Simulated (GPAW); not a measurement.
# CaS (Oldhamite): optical spectrum from first principles

Aim: the dielectric function of CaS (Oldhamite), and the optical constants that follow from it. The cell comes from an older database entry, whose edges can differ from later determinations, mostly by under a per cent.

Method: DFT, PBE, plane-wave PAW (GPAW data sets), scalar-relativistic, RPA, optical limit, in GPAW 26.7.0.

The database entry behind the starting cell differs from later determinations by our own check (0.1 to 0.3 % short, probably kX units), so it need not match the best structure at ambient conditions.

## (1) Set-up

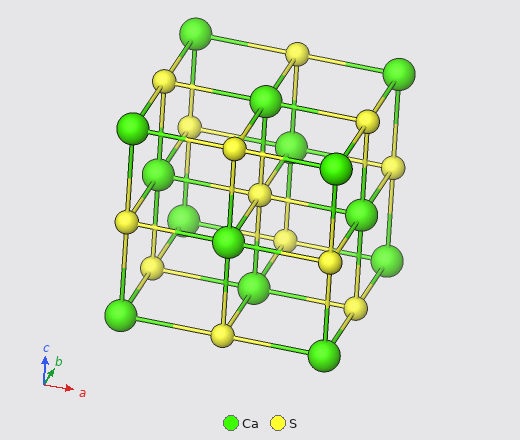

Start, viewed from a free direction; calcium green, sulfur yellow. This picture shows the conventional cell, with its axes. Some periodic images of atoms are drawn too.

Structure file:

```cif
data_structure
_symmetry_space_group_name_H-M 'Fm-3m'
_symmetry_Int_Tables_number 225
_cell_length_a 5.6860
_cell_length_b 5.6860
_cell_length_c 5.6860
_cell_angle_alpha 90.000
_cell_angle_beta 90.000
_cell_angle_gamma 90.000
_cell_volume 183.83
loop_
_atom_site_label
_atom_site_type_symbol
_atom_site_symmetry_multiplicity
_atom_site_Wyckoff_symbol
_atom_site_fract_x
_atom_site_fract_y
_atom_site_fract_z
_atom_site_occupancy
Ca1 Ca 4 a 0.00000 0.00000 0.00000 1
S1 S 4 b 0.50000 0.00000 0.00000 1
```

## (2) Ground state

First the ground state: is it a metal or has it a gap?

This step: DFT, PBE, plane-wave PAW (GPAW data sets), scalar-relativistic, ground state (GPAW 26.7.0).

Contents of gs.py:

```python
from ase import Atoms
from ase.dft.bandgap import bandgap
from gpaw import GPAW, PW, FermiDirac

atoms = Atoms(['Ca', 'S'],
              cell=[[0.000000000000, 2.843000000000, 2.843000000000],
                    [2.843000000000, 0.000000000000, 2.843000000000],
                    [2.843000000000, 2.843000000000, 0.000000000000]],
              scaled_positions=[[0.000000000000, 0.000000000000, 0.000000000000],
                                [0.500000000000, 0.500000000000, 0.500000000000]],
              pbc=[True, True, True])
atoms.calc = GPAW(mode=PW(500), xc='PBE', kpts={'size': (7, 7, 7), 'gamma': True},
                  occupations=FermiDirac(0.05), maxiter=150, txt='gs.txt')
print('energy (eV)', atoms.get_potential_energy())
print('Fermi level (eV)', atoms.calc.get_fermi_level())
print('valence electrons', atoms.calc.get_number_of_electrons())
print('gap (eV)', bandgap(atoms.calc, output=None)[0])
print('direct gap (eV)', bandgap(atoms.calc, direct=True, output=None)[0])
atoms.calc.write('gs.gpw')
```

Command:

```sh
> OMP_NUM_THREADS=1 python gs.py
```

Numbers of over 12 decimals in the logs are rounded to 6 here.

What it wrote:

```text
__  _  _
 | _ |_)|_||  |
 |__||  | ||/\| - 26.7.0

Versions:
  Python: 3.12.14
  ASE:    3.29.0
  Numpy:  2.5.5
  Scipy:  1.18.1
  Libxc:  7.0.0

Input parameters:
  mode=PW(ecut=500.0),
  kpts=MonkhorstPack(size=(7, 7, 7), gamma=True),
  maxiter=150,
  occupations=Occupations(name='fermi-dirac', width=0.05, fixmagmom=False),
  xc=XC(name='PBE')

Diagonalizing LCAO Hamiltonian
Converting LCAO to pw mode

                S

       Ca

Atoms  # Å, Bohr magnetons
|   | symbol |        x |        y |        z |    initial magnetic moments |
| 0 |     Ca | 0.000000 | 0.000000 | 0.000000 | ( 0.0000,  0.0000,  0.0000) |
| 1 |      S | 2.843000 | 2.843000 | 2.843000 | ( 0.0000,  0.0000,  0.0000) |

Unit cell  # Å
| periodic |        x |        y |        z |  lengths |    angles |
|      yes | 0.000000 | 2.843000 | 2.843000 | 4.020609 | 60.000000 |
|      yes | 2.843000 | 0.000000 | 2.843000 | 4.020609 | 60.000000 |
|      yes | 2.843000 | 2.843000 | 0.000000 | 4.020609 | 60.000000 |

Number of symmetries: 48
Symmetry operations  # r_c * U_cc + t_c -> r_c
|    | kind |            matrix            |
|  0 |  σ   |  1, 0, 0,  1, 0,-1,  1,-1, 0 |
|  1 |  C2  |  1, 0, 0,  1,-1, 0,  1, 0,-1 |
|  2 |  E   |  1, 0, 0,  0, 1, 0,  0, 0, 1 |
|  3 |  σ   |  1, 0, 0,  0, 0, 1,  0, 1, 0 |
|  4 |  C4  |  1, 0,-1,  1, 0, 0,  1,-1, 0 |
|  5 |  S6  |  1, 0,-1,  1,-1, 0,  1, 0, 0 |
|  6 |  σ   |  1, 0,-1,  0, 1,-1,  0, 0,-1 |
|  7 |  C3  |  1, 0,-1,  0, 0,-1,  0, 1,-1 |
|  8 |  S6  |  1,-1, 0,  1, 0, 0,  1, 0,-1 |
|  9 |  C4  |  1,-1, 0,  1, 0,-1,  1, 0, 0 |
| 10 |  C3  |  1,-1, 0,  0,-1, 1,  0,-1, 0 |
| 11 |  σ   |  1,-1, 0,  0,-1, 0,  0,-1, 1 |
| 12 |  σ   |  0, 1, 0,  1, 0, 0,  0, 0, 1 |
| 13 |  C4  |  0, 1, 0,  0, 1,-1, -1, 1, 0 |
| 14 |  C3  |  0, 1, 0,  0, 0, 1,  1, 0, 0 |
| 15 |  S6  |  0, 1, 0, -1, 1, 0,  0, 1,-1 |
| 16 |  C2  |  0, 1,-1,  1, 0,-1,  0, 0,-1 |
| 17 |  σ   |  0, 1,-1,  0, 1, 0, -1, 1, 0 |
| 18 |  S4  |  0, 1,-1,  0, 0,-1,  1, 0,-1 |
| 19 |  C4  |  0, 1,-1, -1, 1, 0,  0, 1, 0 |
| 20 |  C3  |  0, 0, 1,  1, 0, 0,  0, 1, 0 |
| 21 |  σ   |  0, 0, 1,  0, 1, 0,  1, 0, 0 |
| 22 |  S6  |  0, 0, 1,  0,-1, 1, -1, 0, 1 |
| 23 |  C4  |  0, 0, 1, -1, 0, 1,  0,-1, 1 |
| 24 |  S4  |  0, 0,-1,  1, 0,-1,  0, 1,-1 |
| 25 |  C3  |  0, 0,-1,  0, 1,-1,  1, 0,-1 |
| 26 |  C2  |  0, 0,-1,  0,-1, 0, -1, 0, 0 |
| 27 |  S6  |  0, 0,-1, -1, 0, 0,  0,-1, 0 |
| 28 |  S4  |  0,-1, 1,  1,-1, 0,  0,-1, 0 |
| 29 |  C4  |  0,-1, 1,  0, 0, 1, -1, 0, 1 |
| 30 |  C2  |  0,-1, 1,  0,-1, 0,  1,-1, 0 |
| 31 |  σ   |  0,-1, 1, -1, 0, 1,  0, 0, 1 |
| 32 |  C3  |  0,-1, 0,  1,-1, 0,  0,-1, 1 |
| 33 |  S6  |  0,-1, 0,  0, 0,-1, -1, 0, 0 |
| 34 |  S4  |  0,-1, 0,  0,-1, 1,  1,-1, 0 |
| 35 |  C2  |  0,-1, 0, -1, 0, 0,  0, 0,-1 |
| 36 |  C2  | -1, 1, 0,  0, 1, 0,  0, 1,-1 |
| 37 |  S6  | -1, 1, 0,  0, 1,-1,  0, 1, 0 |
| 38 |  S4  | -1, 1, 0, -1, 0, 1, -1, 0, 0 |
| 39 |  C3  | -1, 1, 0, -1, 0, 0, -1, 0, 1 |
| 40 |  S6  | -1, 0, 1,  0, 0, 1,  0,-1, 1 |
| 41 |  C2  | -1, 0, 1,  0,-1, 1,  0, 0, 1 |
| 42 |  C3  | -1, 0, 1, -1, 1, 0, -1, 0, 0 |
| 43 |  S4  | -1, 0, 1, -1, 0, 0, -1, 1, 0 |
| 44 |  C2  | -1, 0, 0,  0, 0,-1,  0,-1, 0 |
| 45 |  i   | -1, 0, 0,  0,-1, 0,  0, 0,-1 |
| 46 |  σ   | -1, 0, 0, -1, 1, 0, -1, 0, 1 |
| 47 |  C2  | -1, 0, 0, -1, 0, 1, -1, 1, 0 |

BZ-sampling:
  Number of BZ points: 343
  Number of IBZ points: 20

  Monkhorst-Pack size: [7, 7, 7]
  Monkhorst-Pack shift: [0, 0, 0]

K-points  # in reciprocal-cell coordinates
|     |                                coordinates |     weight |
|   0 | (  0.00000000,   0.00000000,   0.00000000) | 0.00291545 |
|   1 | (  0.14285714,   0.14285714,   0.00000000) | 0.01749271 |
|   2 | (  0.14285714,   0.14285714,   0.14285714) | 0.02332362 |
|   3 | (  0.28571429,   0.14285714,   0.14285714) | 0.03498542 |
|   4 | (  0.28571429,   0.28571429,   0.00000000) | 0.01749271 |
|   5 | (  0.28571429,   0.28571429,   0.14285714) | 0.06997085 |
|   6 | (  0.28571429,   0.28571429,   0.28571429) | 0.02332362 |
|   7 | (  0.42857143,  -0.28571429,  -0.28571429) | 0.03498542 |
|   8 | (  0.42857143,   0.28571429,  -0.42857143) | 0.13994169 |
|   9 | (  0.42857143,   0.28571429,  -0.28571429) | 0.06997085 |
| ... |                                            |            |
|  19 | (  0.42857143,   0.42857143,   0.42857143) | 0.02332362 |

Plane wave coefficients: 1211
Cutoff: 500.0 eV

Spin-components: 1 (collinear spins)
Bands:           9
Projectors:      10
Spin-degeneracy: 2
Datatype:        complex128

Parallelization:
  kpt:    1
  domain: 1
  band:   1

Density:
  Valence electrons: 16.0
  Components: 1
  Grid points: [21 21 21]
  Charge: 0.0  # |e|

Potential:
  Grid points: [21 21 21]

species:
  Ca:
    name:    Calcium
    id:
    Z:       20.0
    valence: 10
    core:    10
    charge:  0.0  # [|e|]
    compensation charges:
      type: gauss
      rc: 0.37  # [Å]
      lmax: 2
    cutoffs:
      filter: 2.10  # [Å]
      core: 1.17  # [Å]
    projectors
    | kind |    occ | energy [eV] | rcut [Å] |
    |   3s |  2.000 |     -47.086 |    1.175 |
    |   4s |  2.000 |      -3.766 |    1.175 |
    |   3p |  6.000 |     -28.008 |    1.154 |
    |    p |        |      -0.797 |    1.154 |
    |    d |        |       0.000 |    0.937 |

    Using partial waves for Ca as LCAO basis

  S:
    name:    Sulfur
    id:
    Z:       16.0
    valence: 6
    core:    10
    charge:  0.0  # [|e|]
    compensation charges:
      type: gauss
      rc: 0.24  # [Å]
      lmax: 2
    cutoffs:
      filter: 1.77  # [Å]
      core: 1.66  # [Å]
    projectors
    | kind |    occ | energy [eV] | rcut [Å] |
    |   3s |  2.000 |     -17.254 |    0.974 |
    |   3p |  4.000 |      -7.008 |    0.979 |
    |    s |        |       9.957 |    0.974 |
    |    p |        |      20.203 |    0.979 |
    |    d |        |       0.000 |    0.900 |

    Using partial waves for S as LCAO basis

Reference energy: -29368.489130  # eV

eigensolver:
  PPCG
  Converge bands: occupied
  niter=2

density mixing:
  MSR1-Mixer
  Pratt-step length: 0.05
  Maximum mixing coefficient: 0.75
  Old densities: 10
  SVD Regularization: 0.005
  Good broyden scale: 1.0
  Trust region scale: 1.0
  Backstep threshold: 4.0
  History deletion threshold: 6.0
  Fourier metric: weight=20.0, sigma=0.015

occupation numbers:
  Fermi-Dirac:
    width: 0.0500  # eV

poisson solver:
  ecut: 4000.0  # eV

xc functional:
  name: PBE with 2 nearest neighbor stencil

convergence criteria:
- Maximum [total energy] change in last 3 cyles: 0.0005 eV / valence electron
- Maximum integral of absolute [dens]ity change: 0.0001 electrons / valence electron
- Maximum integral of absolute [eigenst]ate change: 4e-08 eV^2 / valence electron
maximum number of iterations: 150

SCF iterations
|iter     |      energy | eigst |  dens |
|iter:   1||  -10.502089 | +0.16 |       |
|iter:   2||  -10.525203 | -1.32 | -1.16 |
|iter:   3||  -10.506017 | -1.17 | -1.19 |
|iter:   4||  -10.434296 | -2.18 | -1.46 |
|iter:   5||  -10.441801 | -3.14 | -1.76 |
|iter:   6||  -10.442197c| -4.12 | -2.37 |
|iter:   7||  -10.442213c| -4.91 | -3.22 |
|iter:   8||  -10.442217c| -6.55 | -3.61 |
|iter:   9||  -10.442217c| -7.67c| -4.36c|

Converged in 9 steps
SCF loop duration: 4.623 s (0.514 s/step)
Energy contributions relative to reference atoms: (reference = -29368.489130)

Energy contributions:
  Kinetic:          11.055973
  Coulomb:          -8.959650
  Zero:             -0.515152
  External:          0.000000
  Xc:              -12.023389
  Entropy:          -0.000000
  Spinorbit:         0.000000
  ----------------------------
  Free energy:     -10.442217
  Extrapolated:    -10.442217

dipole moment: (-18.764004, -18.764004, -18.764004)  # |e|*Ang

Fermi level: 5.794
Eigenvalues  # (at kpt = [0.000, 0.000, 0.000])
| band index |      eig [eV] | occ [0-2] |
|          0 |       -34.955 |     2.000 |
|          1 |       -15.963 |     2.000 |
|          2 |       -15.963 |     2.000 |
|          3 |       -15.963 |     2.000 |
|          4 |        -7.105 |     2.000 |
|          5 |         4.230 |     2.000 |
|          6 |         4.230 |     2.000 |
|          7 |         4.230 |     2.000 |
|          8 |         8.412 |     0.000 |

Gap: 2.890 eV
Transition (v -> c):
  (s=0, k=0, n=7, [0.00, 0.00, 0.00]) -> (s=0, k=15, n=8, [0.43, 0.43, -0.14])
Direct/indirect transitions are different
Direct gap: 3.787 eV
Transition at: (s=0, k=15, n=7, [0.43, 0.43, -0.14])

--- standard output ---
energy (eV) -10.442217
Fermi level (eV) 5.794109
valence electrons 16.0
gap (eV) 2.890367
direct gap (eV) 3.786548
```

Wall time 6.2 s (1 thread of Arm Neoverse V1, shared host); peak memory 0.13 GiB.

Read-outs, printed or worked out from the files:

* energy: -10.44 eV
* Fermi energy: 5.794 eV
* gap on the k-mesh: 2.890 eV
* direct gap on the mesh: 3.787 eV
* electrons: 16

There is a gap, 2.89 eV on this mesh (points off the mesh can give less), so no carriers' term is needed.

## (3) Bands for the response

The response needs many more empty bands than the density does.

This step: DFT, PBE, plane-wave PAW (GPAW data sets), scalar-relativistic, bands at fixed density (GPAW 26.7.0).

Contents of nscf.py:

```python
from ase.dft.bandgap import bandgap
from gpaw import GPAW, FermiDirac

calc = GPAW('gs.gpw').fixed_density(kpts={'size': (11, 11, 11), 'gamma': True}, nbands=37, convergence={'bands': 31},
                                    occupations=FermiDirac(0.001), txt='nscf.txt')
print('gap (eV)', bandgap(calc, output=None)[0])
print('direct gap (eV)', bandgap(calc, direct=True, output=None)[0])
print('top band over the Fermi level (eV)', min(calc.get_eigenvalues(kpt=k)[30] for k in range(len(calc.get_ibz_k_points()))) - calc.get_fermi_level())
calc.write('full.gpw', mode='all')
```

Command:

```sh
> OMP_NUM_THREADS=1 python nscf.py
```

What it wrote:

```text
Diagonalizing LCAO Hamiltonian
Converting LCAO to pw mode
convergence criteria:
- Maximum integral of absolute [eigenst]ate change: 4e-08 eV^2 / valence electron
maximum number of iterations: 150

SCF iterations
|iter     |      energy | eigst |  dens |
|iter:   1||             | +3.56 |       |
|iter:   2||             | +1.88 |       |
|iter:   3||             | +0.12 |       |
|iter:   4||             | -0.99 |       |
|iter:   5||             | -2.32 |       |
|iter:   6||             | -3.31 |       |
|iter:   7||             | -4.40 |       |
|iter:   8||             | -5.34 |       |
|iter:   9||             | -6.51 |       |
|iter:  10||             | -7.17 |       |
|iter:  11||             | -7.74c|       |
SCF steps: 11
  __  _  _
 | _ |_)|_||  |
 |__||  | ||/\| - 26.7.0

Versions:
  Python: 3.12.14
  ASE:    3.29.0
  Numpy:  2.5.5
  Scipy:  1.18.1
  Libxc:  7.0.0

Input parameters:
  mode=PW(ecut=500.0),
  convergence={'bands': 31},
  gpts=array([21, 21, 21]),
  kpts=MonkhorstPack(size=(11, 11, 11), gamma=True),
  maxiter=150,
  nbands=37,
  occupations=Occupations(name='fermi-dirac', width=0.001, fixmagmom=False),
  parallel={},
  xc=XC(name='PBE')

--- standard output ---
gap (eV) 2.400317
direct gap (eV) 3.203351
top band over the Fermi level (eV) 25.401505
```

Wall time 53 s (1 thread); peak memory 0.19 GiB.

This step gave:

* gap on the k-mesh: 2.400 eV
* direct gap on the mesh: 3.203 eV

## (4) Dielectric function, RPA

Transitions between filled and empty bands, summed over the zone, give the optical response, so mesh, band count and broadening shape it.

The induced potential is part of this response.

This step: DFT, PBE, plane-wave PAW (GPAW data sets), scalar-relativistic, RPA, optical limit (GPAW 26.7.0).

Contents of df.py:

```python
from gpaw.response.df import DielectricFunction

df = DielectricFunction('full.gpw', frequencies={'type': 'nonlinear', 'domega0': 0.03, 'omega2': 8},
                        ecut=50,
                        eta=0.15,
                        nbands=31,
                        txt='df.txt')
for direction in ['x']:
    df.get_dielectric_function(xc='RPA', direction=direction, filename=f'df_{direction}.csv')
```

Command:

```sh
> OMP_NUM_THREADS=1 python df.py
```

What it wrote:

```text
Using integrator: PointIntegrator
NonLinearFrequencyDescriptor(from 0.000 to 69.002 eV, 504 points)
Nonperiodic BCs:  [False False False]
Using integrator: PointIntegrator
NonLinearFrequencyDescriptor(from 0.000 to 69.002 eV, 504 points)
Nonperiodic BCs:  [False False False]

Calculating chi0 body with:
    Ground state adapter containing:
    Number of spins: 1
    Number of kpoints: 1331
    Number of irreducible kpoints: 56
    Number of completely occupied states: 8
    Number of partially occupied states: 8

    Linear response parametrization:
    q_c: [0.0, 0.0, 0.0]
    Number of frequency points: 504
    Planewave cutoff: 50.0
    Number of bands: 31
    Number of planewaves: 27
    Broadening (eta): 0.15

Integrating chi0 body.

Symmetries of q_c:
    Direct symmetries (Uq -> q): 48
    Indirect symmetries (TUq -> q): 0
In total 48 allowed symmetries.

56 groups of equivalent kpoints. 95.792637% reduction.

Integral kind: spectral function

Calculating chi0 optical extensions with:
    Ground state adapter containing:
    Number of spins: 1
    Number of kpoints: 1331
    Number of irreducible kpoints: 56
    Number of completely occupied states: 8
    Number of partially occupied states: 8

    Linear response parametrization:
    Number of frequency points: 504
    Planewave cutoff: 50.0
    Number of bands: 31
    Number of planewaves: 27
    Broadening (eta): 0.15
Integrating chi0 head and wings.

Symmetries of q_c:
    Direct symmetries (Uq -> q): 48
    Indirect symmetries (TUq -> q): 0
In total 48 allowed symmetries.

56 groups of equivalent kpoints. 95.792637% reduction.

Integral kind: spectral function wings
```

It took 8.7 s on 1 thread; peak memory 0.21 GiB.

This step gave:

- electronic dielectric constant ε∞, mean over x, y and z (by symmetry where fewer were run): 4.683
- main peak of Im epsilon, first axis: 5.929 eV

Values under the direct gap are tails of Lorentzian lines. The Im ε, E ∥ x by photon energy; read off at these points:

```tsv
photon energy (eV)	Im ε, E ∥ x
0.0	0
1.0	0.0347
2.0	0.0959
3.0	0.455
4.0	3.09
5.0	5.12
5.3	5.48
6.0	6.48
6.6	6.34
7.0	5.41
7.4	6.11
8.0	4.65
9.0	2.80
10.0	1.36
11.0	1.28
12.0	1.84
12.2	1.88
13.0	1.19
```

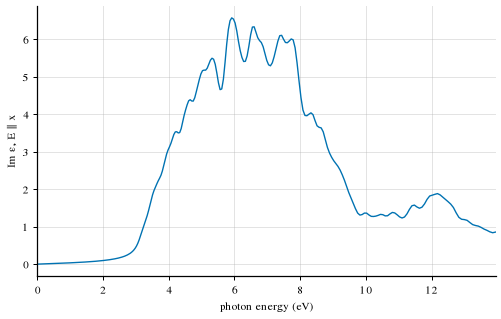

Im ε, E ∥ x against photon energy.

The Re ε, E ∥ x by photon energy:

```tsv
photon energy (eV)	Re ε, E ∥ x
0	4.68
1	4.79
2	5.20
3	6.43
4	6.81
5	5.55
6	3.23
7	1.34
8	-1.42
9	-1.24
10	-0.400
11	0.191
12	0.351
13	-0.142
```

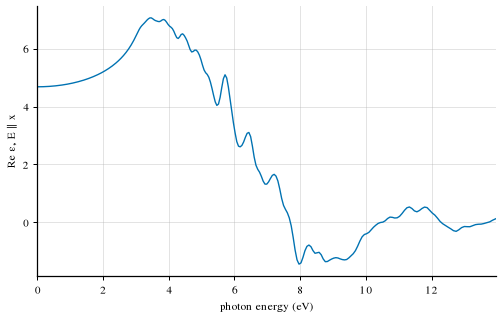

Re ε, E ∥ x against photon energy.

Values under the direct gap are tails of Lorentzian lines. Im ε, E ∥ x against photon energy; read off at these points:

```tsv
photon energy (eV)	without local fields	with local fields
0.00	0	0
0.50	0.0207	0.0162
1.00	0.0444	0.0347
1.50	0.0757	0.0588
2.00	0.125	0.0959
2.50	0.224	0.169
3.00	0.619	0.455
3.50	2.58	1.82
4.00	4.33	3.09
4.50	5.34	4.07
5.00	6.37	5.12
5.27	6.70	5.45
5.50	5.88	4.92
5.87	7.98	6.51
5.92	7.92	6.58
6.00	7.63	6.48
6.50	7.41	6.15
7.00	6.16	5.41
7.38	6.94	6.10
7.50	6.69	6.00
8.00	4.92	4.65
8.50	4.04	3.73
9.00	2.93	2.80
9.50	1.95	1.87
10.00	1.69	1.36
10.50	1.77	1.32
11.00	1.80	1.28
11.50	2.26	1.56
11.87	2.42	1.74
12.00	2.28	1.84
12.50	1.57	1.67
13.00	1.14	1.19
13.50	0.983	0.985
```

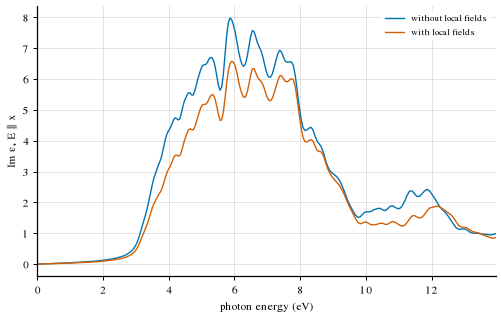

Im ε, E ∥ x, plotted against photon energy.

The refractive index n and extinction k by photon energy:

```tsv
photon energy (eV)	n	k
0	2.16	0
1	2.19	0.00792
2	2.28	0.0210
3	2.54	0.0896
4	2.67	0.577
5	2.56	1.000
6	2.29	1.42
7	1.86	1.45
8	1.31	1.77
9	0.953	1.47
10	0.714	0.954
11	0.863	0.744
12	1.05	0.871
13	0.727	0.819
```

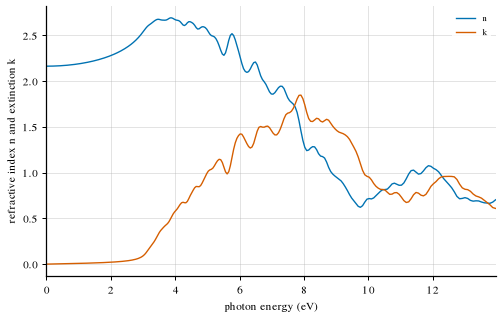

Refractive index n and extinction k against photon energy.

The reflectivity at normal incidence, E ∥ x has structure finer than the step of the table below, so its rows give means over 1 eV, whole bins alone (the curve runs from 0 to 14.0 eV). Peaks (eV: height): 8.0: 38.6, 9.5: 38.7, 12.8: 23.8.

Reflectivity at normal incidence, E ∥ x against photon energy; means over each step:

```tsv
photon energy (eV)	reflectivity at normal incidence, E ∥ x (%)
1	13.9
2	15.3
3	19.0
4	22.5
5	24.6
6	26.3
7	28.7
8	34.8
9	36.5
10	27.3
11	13.7
12	15.8
13	21.0
```

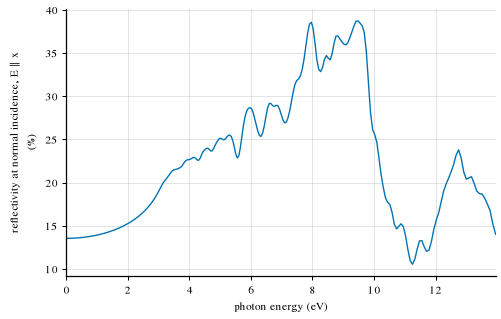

Reflectivity at normal incidence, E ∥ x against photon energy.

Optical constants at common wavelengths, from n + ik = √ε:

```tsv
wavelength (nm)	n	k	R (%)	1/α
1064	2.20	0.010	14.0	8.9 µm
800	2.23	0.014	14.5	4.6 µm
450	2.44	0.052	17.5	695 nm
405	2.57	0.109	19.4	295 nm
365	2.67	0.275	21.1	106 nm
248	2.56	1.000	25.1	20 nm
193	2.19	1.309	26.3	12 nm
```

Below the direct gap, k and the depth come from the tails of the Lorentzian lines, not from transitions.

Rows near the edge hang on the gap, which this functional as a rule makes too small, and phonon-assisted absorption is left out.

## (5) What came out

| Property | Result |
| --- | --- |
| electronic dielectric constant ε∞, mean over x, y and z (by symmetry where fewer were run) (RPA) | 4.68 |
| main peak of Im epsilon, first axis | 5.93 eV |

**Reading.** At this level (PBE, RPA) CaS has ε∞ = 4.68 and n = 2.18 at 1550 nm, and Im ε peaks at 5.9 eV. On the mesh the gap is 2.40 eV and the least direct gap 3.20 eV, so on this mesh the band edges lie at different points. Local fields change the static value along x from 5.40 to 4.68 (-13 %). Distinct maxima of Im ε, read by a parabola through the highest points, lie at 5.33 eV (5.5), 5.93 eV (6.6), 6.58 eV (6.4) and 7.41 eV (6.1). Excitons and phonon-assisted transitions are missing; PBE gaps are as a rule too small, which pulls the onset down and ε∞ up. The sum runs over mesh points, so small or evenly spaced maxima can still be ripples of the mesh.

[Machine, clock and banner lines and Python warnings are left out of the logs.]

[Logs are printed without paths, hosts, clocks, repeated set-up lines and the standing remarks that a program may print on its own settings, such as how far it seeks lower states.]

[Hosts, paths, dates, database ids (printed as entryN), source tags and the programs' standing remarks are cut or masked in the printed files.]
